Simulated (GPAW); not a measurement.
# Optical spectrum of AlP, level by level

Aim: to see which settings the spectrum of AlP depends on, and what each costs. The cell comes from an older database entry, whose edges can differ from later determinations, mostly by under a per cent.

Program: GPAW 26.7.0. Level of theory: DFT, LDA, plane-wave PAW (GPAW data sets), scalar-relativistic, RPA, optical limit. Results are calculated unless marked as measured.

The database entry behind the starting cell differs from later determinations by our own check (0.1 to 0.3 % short, probably kX units), so it need not match the best structure at ambient conditions.

## (1) The starting structure

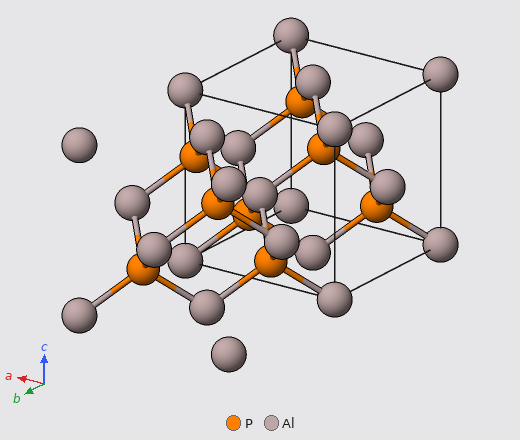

The starting structure, seen from a free direction (phosphorus orange, aluminium light grey). 1×2×1 cells are drawn. This picture shows the conventional cell, with its axes. Bonds to atoms that aren't drawn are left out. Some periodic images of atoms are drawn too.

As a file:

```
P Al
1.0
     0.00000    2.72550    2.72550
     2.72550    0.00000    2.72550
     2.72550    2.72550    0.00000
P Al
1 1
Direct
  0.75000 0.75000 0.75000
  0.00000 0.00000 0.00000
```

## (2) Ground state

First the ground state: is it a metal or has it a gap?

This step: DFT, LDA, plane-wave PAW (GPAW data sets), scalar-relativistic, ground state (GPAW 26.7.0).

gs.py

```python
from ase import Atoms
from ase.dft.bandgap import bandgap
from gpaw import GPAW, PW, FermiDirac

atoms = Atoms(['P', 'Al'],
              cell=[[0.000000000000, 2.725500000000, 2.725500000000],
                    [2.725500000000, 0.000000000000, 2.725500000000],
                    [2.725500000000, 2.725500000000, 0.000000000000]],
              scaled_positions=[[0.750000000000, 0.750000000000, 0.750000000000],
                                [0.000000000000, 0.000000000000, 0.000000000000]],
              pbc=[True, True, True])
atoms.calc = GPAW(mode=PW(450), xc='LDA', kpts={'size': (7, 7, 7), 'gamma': True},
                  occupations=FermiDirac(0.05), maxiter=150, txt='gs.txt')
print('energy (eV)', atoms.get_potential_energy())
print('Fermi level (eV)', atoms.calc.get_fermi_level())
print('valence electrons', atoms.calc.get_number_of_electrons())
print('gap (eV)', bandgap(atoms.calc, output=None)[0])
print('direct gap (eV)', bandgap(atoms.calc, direct=True, output=None)[0])
atoms.calc.write('gs.gpw')
```

The run is started by

```bash
$ OMP_NUM_THREADS=1 python gs.py
```

Numbers of over 12 decimals in the logs are rounded to 6 here.

Output:

```text
__  _  _
 | _ |_)|_||  |
 |__||  | ||/\| - 26.7.0

Versions:
  Python: 3.12.14
  ASE:    3.29.0
  Numpy:  2.5.5
  Scipy:  1.18.1
  Libxc:  7.0.0

Input parameters:
  mode=PW(ecut=450.000000),
  kpts=MonkhorstPack(size=(7, 7, 7), gamma=True),
  maxiter=150,
  occupations=Occupations(name='fermi-dirac', width=0.05, fixmagmom=False),
  xc=XC(name='LDA')

Diagonalizing LCAO Hamiltonian
Converting LCAO to pw mode

[...]
|          6 |         8.601 |     0.000 |
|          7 |         8.601 |     0.000 |

Gap: 1.566 eV
Transition (v -> c):
  (s=0, k=0, n=3, [0.00, 0.00, 0.00]) -> (s=0, k=16, n=4, [0.43, 0.43, 0.00])
Direct/indirect transitions are different
Direct gap: 3.155 eV
Transition at: (s=0, k=0, n=3, [0.00, 0.00, 0.00])

--- standard output ---
energy (eV) -11.386493
Fermi level (eV) 4.891255
valence electrons 8.0
gap (eV) 1.565658
direct gap (eV) 3.155041
[key lines of the parts left out:]
Converged in 8 steps
Free energy:     -11.386493
dipole moment: (-6.440990, -6.440990, -6.440990)  # |e|*Ang
```

Run time: 3.7 s. Hardware: 1 thread of Arm Neoverse V1, shared host; peak memory 0.12 GiB.

Read-outs, printed or worked out from the files:

* energy: -11.39 eV
* Fermi energy: 4.891 eV
* gap on the k-mesh: 1.566 eV
* direct gap on the mesh: 3.155 eV
* electrons: 8

There is a gap, 1.57 eV on this mesh (points off the mesh can give less), so no carriers' term is needed.

## (3) Bands for the response

At the fixed density, many empty bands are solved on the mesh of the response, since the spectrum sums over them.

This step: DFT, LDA, plane-wave PAW (GPAW data sets), scalar-relativistic, bands at fixed density (GPAW 26.7.0).

nscf.py

```python
from ase.dft.bandgap import bandgap
from gpaw import GPAW, FermiDirac

calc = GPAW('gs.gpw').fixed_density(kpts={'size': (16, 16, 16), 'gamma': True}, nbands=32, convergence={'bands': 26},
                                    occupations=FermiDirac(0.001), txt='nscf.txt')
print('gap (eV)', bandgap(calc, output=None)[0])
print('direct gap (eV)', bandgap(calc, direct=True, output=None)[0])
print('top band over the Fermi level (eV)', min(calc.get_eigenvalues(kpt=k)[25] for k in range(len(calc.get_ibz_k_points()))) - calc.get_fermi_level())
calc.write('full.gpw', mode='all')
```

The run is started by

```bash
$ OMP_NUM_THREADS=1 python nscf.py
```

Output:

```text
Diagonalizing LCAO Hamiltonian
Converting LCAO to pw mode
convergence criteria:
- Maximum integral of absolute [eigenst]ate change: 4e-08 eV^2 / valence electron
maximum number of iterations: 150

SCF iterations
|iter     |      energy | eigst |  dens |
|iter:   1||             | +3.43 |       |
|iter:   2||             | +1.68 |       |
|iter:   3||             | -0.48 |       |
[...]
|iter:   7||             | -6.26 |       |
|iter:   8||             | -7.22 |       |
|iter:   9||             | -7.80c|       |
SCF steps: 9
  __  _  _
 | _ |_)|_||  |
 |__||  | ||/\| - 26.7.0

Versions:
  Python: 3.12.14
  ASE:    3.29.0
  Numpy:  2.5.5
  Scipy:  1.18.1
  Libxc:  7.0.0

Input parameters:
  mode=PW(ecut=450.000000),
  convergence={'bands': 26},
  gpts=array([20, 20, 20]),
  kpts=MonkhorstPack(size=(16, 16, 16), gamma=True),
  maxiter=150,
  nbands=32,
  occupations=Occupations(name='fermi-dirac', width=0.001, fixmagmom=False),
  parallel={},
  xc=XC(name='LDA')

--- standard output ---
gap (eV) 1.435707
direct gap (eV) 3.155041
top band over the Fermi level (eV) 28.230772
```

Elapsed: 57 s, on 1 thread; peak memory 0.22 GiB.

This step gave:

* gap on the k-mesh: 1.436 eV

## (4) Dielectric function, RPA

Local fields let the induced charge screen the field inside the cell, which as a rule lowers ε, most along directions where the density is uneven.

This step: DFT, LDA, plane-wave PAW (GPAW data sets), scalar-relativistic, RPA, optical limit (GPAW 26.7.0).

df.py

```python
from gpaw.response.df import DielectricFunction

df = DielectricFunction('full.gpw', frequencies={'type': 'nonlinear', 'domega0': 0.03, 'omega2': 8},
                        ecut=50,
                        eta=0.15,
                        nbands=26,
                        txt='df.txt')
for direction in ['x']:
    df.get_dielectric_function(xc='RPA', direction=direction, filename=f'df_{direction}.csv')
```

The run is started by

```bash
$ OMP_NUM_THREADS=1 python df.py
```

Output:

```text
Using integrator: PointIntegrator
NonLinearFrequencyDescriptor(from 0.000 to 45.181 eV, 452 points)
Nonperiodic BCs:  [False False False]
Using integrator: PointIntegrator
NonLinearFrequencyDescriptor(from 0.000 to 45.181 eV, 452 points)
Nonperiodic BCs:  [False False False]

Calculating chi0 body with:
    Ground state adapter containing:
    Number of spins: 1
    Number of kpoints: 4096
    Number of irreducible kpoints: 145
    Number of completely occupied states: 4
    Number of partially occupied states: 4

    Linear response parametrization:
    q_c: [0.0, 0.0, 0.0]
[...]
Calculating chi0 optical extensions with:
    Ground state adapter containing:
    Number of spins: 1
    Number of kpoints: 4096
    Number of irreducible kpoints: 145
    Number of completely occupied states: 4
    Number of partially occupied states: 4

    Linear response parametrization:
    Number of frequency points: 452
    Planewave cutoff: 50.0
    Number of bands: 26
    Number of planewaves: 27
    Broadening (eta): 0.15
Integrating chi0 head and wings.

Symmetries of q_c:
    Direct symmetries (Uq -> q): 24
    Indirect symmetries (TUq -> q): 24
In total 48 allowed symmetries.

145 groups of equivalent kpoints. 96.4599609375% reduction.

Integral kind: spectral function wings
```

Elapsed: 7.4 s, on 1 thread; peak memory 0.22 GiB.

Numbers from this step:

| Item | Value |
| --- | --- |
| electronic dielectric constant ε∞, mean over x, y and z (by symmetry where fewer were run) | 7.973 |
| main peak of Im epsilon, first axis | 4.362 eV |
| centre of weight of the strongest loss peak in the window | 16.61 eV |

The Im ε, E ∥ x has structure finer than the step of the table below, so its rows give means over 2 eV, whole bins alone (the curve runs from 0 to 19.9 eV). Peaks (eV: height): 4.4: 23.1.

Values under the direct gap are tails of Lorentzian lines. The Im ε, E ∥ x by photon energy; means over each step:

| photon energy (eV) | Im ε, E ∥ x |
| --- | --- |
| 2 | 0.380 |
| 4 | 12.9 |
| 6 | 8.59 |
| 8 | 3.27 |
| 10 | 1.65 |
| 12 | 0.768 |
| 14 | 0.402 |
| 16 | 0.316 |
| 18 | 0.236 |

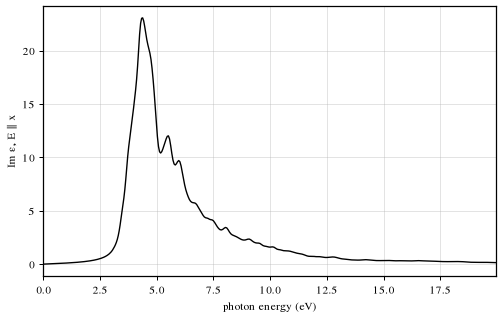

Im ε, E ∥ x against photon energy.

## (5) Tetrahedron sum

Another way to do the sum over the zone.

df.py, as its differences from that of step 4:

```diff
@@ -6,2 +6,3 @@
                         nbands=26,
+                        integrationmode='tetrahedron integration',
                         txt='df.txt')
```

The run is started by

```bash
$ OMP_NUM_THREADS=1 python df.py
```

Output:

```text
Using integrator: TetrahedronIntegrator
NonLinearFrequencyDescriptor(from 0.000 to 45.181 eV, 452 points)
Nonperiodic BCs:  [False False False]
Using integrator: TetrahedronIntegrator
NonLinearFrequencyDescriptor(from 0.000 to 45.181 eV, 452 points)
Nonperiodic BCs:  [False False False]

Calculating chi0 body with:
    Ground state adapter containing:
    Number of spins: 1
    Number of kpoints: 4096
    Number of irreducible kpoints: 145
    Number of completely occupied states: 4
    Number of partially occupied states: 4

    Linear response parametrization:
[...]
Calculating chi0 optical extensions with:
    Ground state adapter containing:
    Number of spins: 1
    Number of kpoints: 4096
    Number of irreducible kpoints: 145
    Number of completely occupied states: 4
    Number of partially occupied states: 4

    Linear response parametrization:
    Number of frequency points: 452
    Planewave cutoff: 50.0
    Number of bands: 26
    Number of planewaves: 27
    Broadening (eta): 0.15
Integrating chi0 head and wings.

Symmetries of q_c:
    Direct symmetries (Uq -> q): 24
    Indirect symmetries (TUq -> q): 24
In total 48 allowed symmetries.

145 groups of equivalent kpoints. 96.4599609375% reduction.
```

Run time: 11 s. Hardware: 1 thread; peak memory 0.22 GiB.

This step gave:

```
electronic dielectric constant ε∞, mean over x, y and z (by symmetry where fewer were run) : 7.908
main peak of Im epsilon, first axis                                                        : 4.476 eV
```

The tetrahedron sum gives smoother curves; where it departs from the point sum, at least one of the two isn't converged on this mesh.

The Im ε has structure finer than the step of the table below, so its rows give means over 2 eV, whole bins alone (the curve runs from 0 to 19.9 eV). Peaks (eV: height): base run 4.4: 23.1; tetrahedron sum 4.5: 23.7.

The runs together. Im ε against photon energy; means over each step:

```csv
photon energy (eV),base run,tetrahedron sum
2,0.380,0.346
4,12.9,12.5
6,8.59,8.96
8,3.27,3.37
10,1.65,1.67
12,0.768,0.772
14,0.402,0.410
16,0.316,0.324
18,0.236,0.237
```

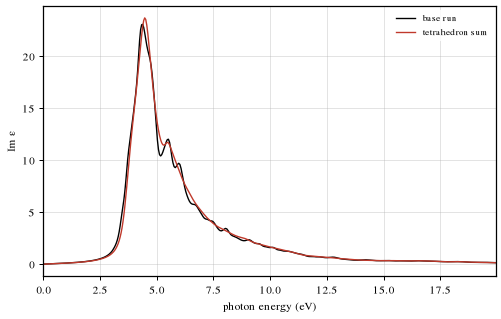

Im ε against photon energy.

ε∞ goes from 7.97 to 7.91 and the main peak goes from 4.36 to 4.48 eV, at about the same cost with the bands' step included (this step alone took 11 s, against 7.4 s).

## (6) Local-field cutoff, 15 eV

The size of the dielectric matrix is changed.

df.py

```python
from gpaw.response.df import DielectricFunction

df = DielectricFunction('full.gpw', frequencies={'type': 'nonlinear', 'domega0': 0.03, 'omega2': 8},
                        ecut=15,
                        eta=0.15,
                        nbands=26,
                        txt='df.txt')
for direction in ['x']:
    df.get_dielectric_function(xc='RPA', direction=direction, filename=f'df_{direction}.csv')
```

The run is started by

```bash
$ OMP_NUM_THREADS=1 python df.py
```

Output:

```text
Using integrator: PointIntegrator
NonLinearFrequencyDescriptor(from 0.000 to 45.181 eV, 452 points)
Nonperiodic BCs:  [False False False]
Using integrator: PointIntegrator
NonLinearFrequencyDescriptor(from 0.000 to 45.181 eV, 452 points)
Nonperiodic BCs:  [False False False]

Calculating chi0 body with:
    Ground state adapter containing:
    Number of spins: 1
    Number of kpoints: 4096
    Number of irreducible kpoints: 145
    Number of completely occupied states: 4
    Number of partially occupied states: 4

    Linear response parametrization:
    q_c: [0.0, 0.0, 0.0]
[...]
Calculating chi0 optical extensions with:
    Ground state adapter containing:
    Number of spins: 1
    Number of kpoints: 4096
    Number of irreducible kpoints: 145
    Number of completely occupied states: 4
    Number of partially occupied states: 4

    Linear response parametrization:
    Number of frequency points: 452
    Planewave cutoff: 15.0
    Number of bands: 26
    Number of planewaves: 1
    Broadening (eta): 0.15
Integrating chi0 head and wings.

Symmetries of q_c:
    Direct symmetries (Uq -> q): 24
    Indirect symmetries (TUq -> q): 24
In total 48 allowed symmetries.

145 groups of equivalent kpoints. 96.4599609375% reduction.

Integral kind: spectral function wings
```

Wall time 7 s (1 thread); peak memory 0.2 GiB.

Read-outs, printed or worked out from the files:

- electronic dielectric constant ε∞, mean over x, y and z (by symmetry where fewer were run): 9.030
- main peak of Im epsilon, first axis: 4.338 eV
- centre of weight of the strongest loss peak in the window: 16.94 eV

The local-field cutoff is low, so local fields may not be converged.

The Im ε has structure finer than the step of the table below, so its rows give means over 2 eV, whole bins alone (the curve runs from 0 to 19.9 eV). Peaks (eV: height): base run 4.4: 23.1; local-field cutoff, 15 eV 4.3: 29.1.

The runs together. The Im ε by photon energy; means over each step:

```
photon energy (eV)  base run  local-field cutoff, 15 eV
                 2     0.380                      0.454
                 4      12.9                       15.6
                 6      8.59                       9.91
                 8      3.27                       3.21
                10      1.65                       1.32
                12     0.768                      0.561
                14     0.402                      0.304
                16     0.316                      0.216
                18     0.236                      0.120
```

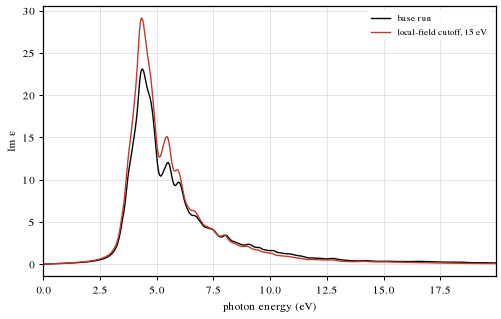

Im ε, plotted against photon energy.

ε∞ goes from 7.97 to 9.03, the main peak goes from 4.36 to 4.34 eV and the centre of weight of the strongest loss peak goes from 16.6 to 16.9 eV, at about the same cost with the bands' step included (this step alone took 7 s, against 7.4 s).

## (7) Broadening, 0.3 eV

The broadening is typed; it stands in for lifetimes and for the finite mesh, and it sets peak heights.

df.py, as its differences from that of step 6:

```diff
@@ -3,4 +3,4 @@
 df = DielectricFunction('full.gpw', frequencies={'type': 'nonlinear', 'domega0': 0.03, 'omega2': 8},
-                        ecut=15,
-                        eta=0.15,
+                        ecut=50,
+                        eta=0.3,
                         nbands=26,
```

The run is started by

```bash
$ OMP_NUM_THREADS=1 python df.py
```

Output:

```text
Using integrator: PointIntegrator
NonLinearFrequencyDescriptor(from 0.000 to 45.181 eV, 452 points)
Nonperiodic BCs:  [False False False]
Using integrator: PointIntegrator
NonLinearFrequencyDescriptor(from 0.000 to 45.181 eV, 452 points)
Nonperiodic BCs:  [False False False]

Calculating chi0 body with:
    Ground state adapter containing:
    Number of spins: 1
    Number of kpoints: 4096
    Number of irreducible kpoints: 145
    Number of completely occupied states: 4
    Number of partially occupied states: 4

    Linear response parametrization:
    q_c: [0.0, 0.0, 0.0]
[...]
Calculating chi0 optical extensions with:
    Ground state adapter containing:
    Number of spins: 1
    Number of kpoints: 4096
    Number of irreducible kpoints: 145
    Number of completely occupied states: 4
    Number of partially occupied states: 4

    Linear response parametrization:
    Number of frequency points: 452
    Planewave cutoff: 50.0
    Number of bands: 26
    Number of planewaves: 27
    Broadening (eta): 0.3
Integrating chi0 head and wings.

Symmetries of q_c:
    Direct symmetries (Uq -> q): 24
    Indirect symmetries (TUq -> q): 24
In total 48 allowed symmetries.

145 groups of equivalent kpoints. 96.4599609375% reduction.

Integral kind: spectral function wings
```

It took 7.5 s on 1 thread; peak memory 0.22 GiB.

Read-outs, printed or worked out from the files:

```
electronic dielectric constant ε∞, mean over x, y and z (by symmetry where fewer were run) : 7.953
main peak of Im epsilon, first axis                                                        : 4.420 eV
centre of weight of the strongest loss peak in the window                                  : 16.62 eV
```

The runs together. Im ε against photon energy; read off at these points:

```
photon energy (eV)  base run  broadening, 0.3 eV
               0.0         0                   0
               1.0     0.100               0.199
               2.0     0.289               0.570
               3.0      1.17                2.12
               4.0      15.0                13.8
               4.4      22.9                18.5
               5.0      12.7                13.1
               6.0      9.64                8.77
               7.0      4.72                4.90
               8.0      3.40                3.33
               9.0      2.33                2.33
              10.0      1.60                1.66
              11.0      1.13                1.17
              12.0     0.707               0.769
              13.0     0.574               0.603
              14.0     0.388               0.428
              15.0     0.336               0.362
              16.0     0.303               0.325
              17.0     0.296               0.302
              18.0     0.242               0.250
              19.0     0.170               0.188
```

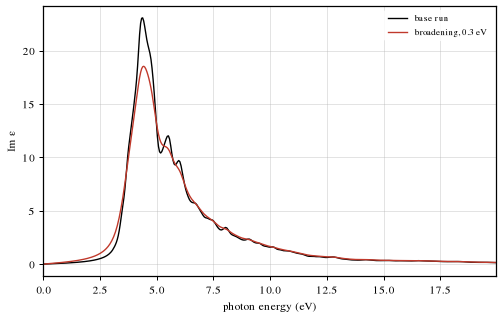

Im ε against photon energy.

ε∞ goes from 7.97 to 7.95, the main peak goes from 4.36 to 4.42 eV and the centre of weight of the strongest loss peak stays at 16.6 eV, at about the same cost with the bands' step included (this step alone took 7.5 s, against 7.4 s).

(Part 1 of 2 ends here.)

[Machine, clock and banner lines and Python warnings are left out of the logs.]

[Logs are printed without paths, hosts, clocks, repeated set-up lines and the standing remarks that a program may print on its own settings, such as how far it seeks lower states.]

[Hosts, paths, dates, database ids (printed as entryN), source tags and the programs' standing remarks are cut or masked in the printed files.]
